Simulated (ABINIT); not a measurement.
# A GW chain in ABINIT: BP (P6_3mc)

How does a plane-wave GW calculation on BP (P6_3mc) run from the first input to the gap?

Calculated with ABINIT 10.8.3; LDA and many-body steps on it, plane waves.

## 1. The starting structure

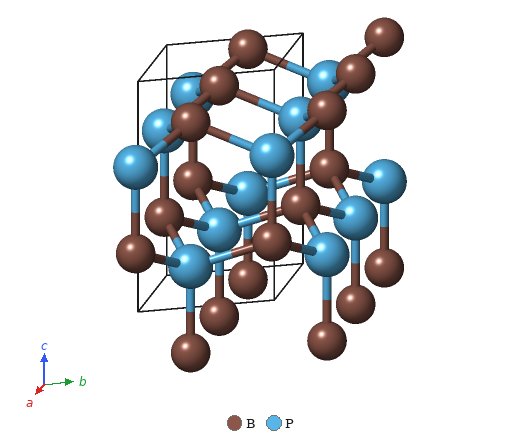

The cell as given, slightly off an axis (boron brown, phosphorus blue). 3×2×1 cells are drawn. Some periodic images of atoms are drawn too.

The cell and positions are those that the Materials Project relaxed with its own functionals (PBE, PBE+U or r2SCAN), kept fixed. This is not the form that BP usually takes at ambient conditions.

## 2. Ground state

This step: ABINIT 10.8.3; DFT, LDA, plane waves, norm-conserving pseudopotentials.

The ground-state density comes first.

Input file run.abi:

```
acell 3*1.0 Angstrom
rprim 
  3.188315636131 0.000000000018 0.000000000000
  -1.594157818081 2.761162336164 0.000000000000
  0.000000000000 0.000000000000 5.290073530000
ntypat 2
znucl 5 15
natom 4
typat 1 1 2 2
xred 
  0.666666666667 0.333333333333 0.500407340000
  0.333333333333 0.666666666667 0.000407340000
  0.666666666667 0.333333333333 0.874592660000
  0.333333333333 0.666666666667 0.374592660000
pp_dirpath "pseudos"
pseudos "B.upf, P.upf"
ecut 34
ngkpt 6 6 4
nshiftk 1
shiftk 0 0 0
kptopt 1
chksymbreak 0
nband 14
occopt 1
tolvrs 1e-10
nstep 60
prtwf 0
optforces 0
optstress 0
indata_prefix "in"
outdata_prefix "out"
tmpdata_prefix "tmp"
```

Run with:

```bash
$ OMP_NUM_THREADS=1 mpirun -n 8 abinit run.abi > log
```

Numbers of over 12 decimals in the logs are rounded to 6 here.

The log of the run:

```text
.Version 10.8.3 of ABINIT. v10.8.2 released Aug 2026.

 Symmetries : space group P6_3 m c (#186); Bravais hP (primitive hexag.)
================================================================================
 Values of the parameters that define the memory need of the present run
     intxc =       0    ionmov =       0      iscf =       7    lmnmax =       6
     lnmax =       6     mgfft =      54  mpssoang =       3    mqgrid =    3001
     natom =       4  nloc_mem =       1    nspden =       1   nspinor =       1
    nsppol =       1      nsym =      12    n1xccc =    2501    ntypat =       2
    occopt =       1   xclevel =       1
-    mband =          14        mffmem =           1         mkmem =           3
       mpw =        2997          nfft =       55296          nkpt =          21
================================================================================
  Rough estimation (10% accuracy) of disk space for files :
================================================================================

--------------------------------------------------------------------------------
------------- Echo of variables that govern the present computation ------------
--------------------------------------------------------------------------------
 -outvars: echo values of preprocessed input variables --------
            acell      1.8897261259E+00  1.8897261259E+00  1.8897261259E+00 Bohr

      chksymbreak           0
             ecut      3.40000000E+01 Hartree
-          fftalg         312

              ixc       -1012
              kpt      0.00000000E+00  0.00000000E+00  0.00000000E+00
                       1.66666667E-01  0.00000000E+00  0.00000000E+00
                       3.33333333E-01  0.00000000E+00  0.00000000E+00
                       5.00000000E-01  0.00000000E+00  0.00000000E+00
                       1.66666667E-01  1.66666667E-01  0.00000000E+00
                       3.33333333E-01  1.66666667E-01  0.00000000E+00
                       3.33333333E-01  3.33333333E-01  0.00000000E+00
                       0.00000000E+00  0.00000000E+00  2.50000000E-01
                       1.66666667E-01  0.00000000E+00  2.50000000E-01
   [... 10 further rows ...]
                       3.33333333E-01  1.66666667E-01  5.00000000E-01
                       3.33333333E-01  3.33333333E-01  5.00000000E-01
         kptrlatt        6    0    0      0    6    0      0    0    4
          kptrlen      3.61502601E+01
P           mkmem           3
            natom           4
            nband          14
            ngfft          32      32      54
             nkpt          21
            nstep          60
             nsym          12
           ntypat           2
              occ      2.000000  2.000000  2.000000  2.000000  2.000000  2.000000
                       2.000000  2.000000  0.000000  0.000000  0.000000  0.000000
                       0.000000  0.000000
        optforces           0
        optstress           0
            prtwf           0
            rprim      3.1883156361E+00  1.8000000000E-11  0.0000000000E+00
[...]
spgroup         186

           tolvrs      1.00000000E-10

             xred      6.6666666667E-01  3.3333333333E-01  5.0040734000E-01
[...]
znucl        5.00000   15.00000

================================================================================

 chkinp: Checking input parameters for consistency.

================================================================================
== DATASET  1 ==================================================================
-   mpi_nproc: 8, omp_nthreads: 1 (-1 if OMP is not activated)

--- !DatasetInfo
iteration_state: {dtset: 1, }
dimensions: {natom: 4, nkpt: 21, mband: 14, nsppol: 1, nspinor: 1, nspden: 1, mpw: 2997, }
cutoff_energies: {ecut:  34.0, pawecutdg:  -1.0, }
electrons: {nelect:   1.60000000E+01, charge:   0.00000000E+00, occopt:   1.00000000E+00, tsmear:   1.00000000E-02, }

 Real(R)+Recip(G) space primitive vectors, cartesian coordinates (Bohr,Bohr^-1):
 R(1)=  6.0250434  0.0000000  0.0000000  G(1)=  0.1659739  0.0958251  0.0000000
 R(2)= -3.0125217  5.2178406  0.0000000  G(2)=  0.0000000  0.1916502  0.0000000
 R(3)=  0.0000000  0.0000000  9.9967902  G(3)=  0.0000000  0.0000000  0.1000321
 Unit cell volume ucvol=  3.1427625E+02 bohr^3
 Angles (23,13,12)=  9.00000000E+01  9.00000000E+01  1.20000000E+02 degrees

 getcut: wavevector=  0.0000  0.0000  0.0000  ngfft=  32  32  54
         ecut(hartree)=     34.000   => boxcut(ratio)=   2.02342

--- Pseudopotential description ------------------------------------------------
- B Generated using ONCVPSP code by D. R. Hamann
-  5.00000   3.00000  180309                  znucl, zion, pspdat
12 -1012 1 -1 1498                            pspcod,pspxc,lmax,lloc,mmax
     nproj     2     2     0
  pspatm : epsatm=    3.19369156
         --- l  ekb(1:nproj) -->
[...]
pspatm: atomic psp has been read  and splines computed

- P Generated using ONCVPSP code by D. R. Hamann
- 15.00000   5.00000  180309                  znucl, zion, pspdat
12 -1012 2 -1 1298                            pspcod,pspxc,lmax,lloc,mmax
     nproj     2     2     2
  pspatm : epsatm=    7.03163270
         --- l  ekb(1:nproj) -->
[...]
pspatm: atomic psp has been read  and splines computed

   3.27210376E+02                                ecore*ucvol(ha*bohr**3)
--------------------------------------------------------------------------------

_setup2: Arith. and geom. avg. npw (full set) are    2977.063    2977.047

================================================================================

--- !BeginCycle
iteration_state: {dtset: 1, }
solver: {iscf: 7, nstep: 60, nline: 4, wfoptalg: 0, }
tolerances: {tolvrs: 1.00E-10, }

     iter   Etot(hartree)      deltaE(h)  residm     vres2
 ETOT  1  -19.827156507238    -1.983E+01 5.369E-02 1.878E+02
 ETOT  2  -19.877764824119    -5.061E-02 1.977E-02 3.729E+01
 ETOT  3  -19.888714686027    -1.095E-02 2.617E-03 4.164E-01
 ETOT  4  -19.888810480977    -9.579E-05 9.838E-04 4.686E-03
 ETOT  5  -19.888810859503    -3.785E-07 1.262E-04 2.635E-05
 ETOT  6  -19.888810861572    -2.069E-09 4.007E-05 1.696E-07
 ETOT  7  -19.888810861593    -2.114E-11 3.982E-05 1.228E-09
 ETOT  8  -19.888810861593     7.461E-14 3.483E-05 1.236E-11

 At SCF step    8       vres2   =  1.24E-11 < tolvrs=  1.00E-10 =>converged.

--- !ResultsGS
iteration_state: {dtset: 1, }
comment   : Summary of ground state results
lattice_vectors:
- [  6.0250434,   0.0000000,   0.0000000, ]
- [ -3.0125217,   5.2178406,   0.0000000, ]
- [  0.0000000,   0.0000000,   9.9967902, ]
lattice_lengths: [   6.02504,    6.02504,    9.99679, ]
lattice_angles: [ 90.000,  90.000, 120.000, ] # degrees, (23, 13, 12)
lattice_volume:   3.1427625E+02
convergence: {deltae:  7.461E-14, res2:  1.236E-11, residm:  3.483E-05, diffor:  0.000E+00, }
etotal    :  -1.98888109E+01
entropy   :   0.00000000E+00
fermie    :   2.79400463E-01
cartesian_stress_tensor: null
pressure_GPa: null
xred      :
- [  6.6667E-01,   3.3333E-01,   5.0041E-01,  B]
- [  3.3333E-01,   6.6667E-01,   4.0734E-04,  B]
- [  6.6667E-01,   3.3333E-01,   8.7459E-01,  P]
- [  3.3333E-01,   6.6667E-01,   3.7459E-01,  P]
cartesian_forces: null
force_length_stats: {min: null, max: null, mean: null, }

 Integrated electronic density in atomic spheres:
 ------------------------------------------------
 Atom  Sphere_radius  Integrated_density
[...]
4        2.00000          2.93759312
================================================================================

 ----iterations are completed or convergence reached----

 Mean square residual over all n,k,spin=   21.375E-08; max=  34.828E-06
 reduced coordinates (array xred) for    4 atoms
       0.666666666667      0.333333333333      0.500407340000
       0.333333333333      0.666666666667      0.000407340000
       0.666666666667      0.333333333333      0.874592660000
       0.333333333333      0.666666666667      0.374592660000
 rms dE/dt=  0.0000E+00; max dE/dt=  0.0000E+00; dE/dt below (all hartree)
    1       0.000000000000      0.000000000000      0.000000000000
    2       0.000000000000      0.000000000000      0.000000000000
    3       0.000000000000      0.000000000000      0.000000000000
    4       0.000000000000      0.000000000000      0.000000000000

 cartesian coordinates (angstrom) at end:
    1      1.594158     0.920387     2.647192
    2     -1.033e-11     1.840775     0.00215486
    3      1.594158     0.920387     4.626659
    4     -1.033e-11     1.840775     1.981623
 length scales=  1.889726125908  1.889726125908  1.889726125908 bohr
              =  1.000000000000  1.000000000000  1.000000000000 angstroms
 prteigrs : about to open file out_EIG
 Fermi (or HOMO) energy (hartree) =   0.27940   Average Vxc (hartree)=  -0.40646
 Eigenvalues (hartree) for nkpt=  21  k points:
 kpt#   1, nband= 14, wtk=  0.00694, kpt=  0.0000  0.0000  0.0000 (reduced coord)
  -0.29922   -0.18008   -0.06422    0.20195    0.20195    0.26336    0.27940    0.27940
   0.37971    0.37971    0.39606    0.39734    0.49041    0.49041
 prteigrs : prtvol=0 or 1, do not print more k-points.

--- !EnergyTerms
iteration_state     : {dtset: 1, }
comment             : Components of total free energy in Hartree
kinetic             :  9.34439724051387E+00
hartree             :  1.27885844224498E+00
xc                  : -6.64642649999436E+00
Ewald energy        : -2.09813750347438E+01
psp_core            :  1.04115528193776E+00
local_psp           : -6.07266619318749E+00
non_local_psp       :  2.14724590163584E+00
total_energy        : -1.98888108615932E+01
total_energy_eV     : -5.41202114328074E+02
band_energy         :  4.85937099488215E-01

== END DATASET(S) ==============================================================
================================================================================

 -outvars: echo values of variables after computation  --------
           etotal     -1.9888810862E+01
            nband          14
             nkpt          21
          spgroup         186
 [... the other variables as echoed above ...]

 Calculation completed.
```

It took 4.6 s on 8 MPI ranks of Arm Neoverse V1, shared host; peak memory 0.52 GiB; 36 s of CPU time.

Numbers from this step:

```
total energy               : -541.2021 eV
gap                        : 0.9249 eV
k of the valence top       : 0, 0, 0
k of the conduction bottom : 0.3333, 0.3333, 0
least direct gap           : 2.730 eV
```

The gap is indirect, with the least direct gap 1.80 eV higher.

(Continued in part 2 of 3.)

[Paths, hosts, dates, memory and timing lines, banners, echoed tables and standing remarks are left out of the program output.]

[Logs are printed without paths, hosts, clocks, repeated set-up lines and the standing remarks that a program may print on its own settings, such as how far it seeks lower states.]

[Runs of the session that timed out or met a known fault of the program may be left out.]

[Hosts, paths, dates, database ids (printed as entryN), source tags and the programs' standing remarks are cut or masked in the printed files.]

[G0W0 gaps are taken among the corrected bands and points alone; a level outside them can change the order at an edge.]

[Where the unnamed code stands beside ABINIT at settings called matched, ABINIT's density can come from a denser mesh and the files from another edition; pairs whose starting gaps differed by over 0.03 eV were left out, so agreement reads better than it is.]
